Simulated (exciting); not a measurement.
# The F K edge of TlF from the Bethe–Salpeter equation

TlF (space group Fmmm, No. 69); a = 5.180 Å, b = 5.495 Å and c = 6.080 Å. The absorbing F atom has six Tl at 2.59 to 3.04 Å as nearest neighbours. The all-electron program exciting solved the Bethe–Salpeter equation for the F K edge on LDA bands, with 17 empty bands on 4 × 4 × 4 k-points and a Lorentzian half width of 0.45 eV. The curves differ in how much of the interaction between the excited electron and the core hole they keep.

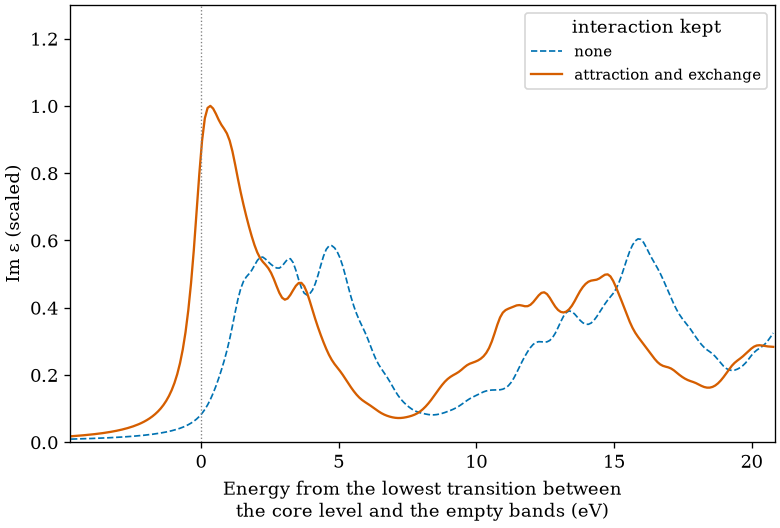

In the range drawn the curve without any interaction is highest at 4.7 and 15.9 eV, the one with the full interaction at 0.3 eV. Of the absorption drawn, the part below 3 eV rises from 18 to 36 %: the attraction between the electron and the hole moves weight down. The first bright line lies 0.3 eV below the plot's zero, too little on such a mesh to tell whether the core hole binds the electron. On 64 k-points such energies aren't converged. Small wiggles at higher energy come partly from the coarse mesh. The computed onset is no measured edge energy, so only energy differences are shown.

Measured cost of this study's runs, whether or not they are used above (exciting, LDA, LAPW, TlF, 2 atoms, k-mesh 4×4×4), on shared hosts:

| run | empty bands | hardware | runs | wall time |
| --- | --- | --- | --- | --- |
| SCF | – | 2 MPI ranks of Arm Neoverse V1 | 2 | 20 to 21 s each |
| core-level BSE | 17 | 2 MPI ranks of Arm Neoverse V1 | 1 | 9.7 min |
| independent-particle core spectrum, from stored matrix elements | 17 | 2 threads of Arm Neoverse V1 | 1 | 3 s |

Each time is that of one step. Some steps read the files of earlier runs, which need not all be listed here.
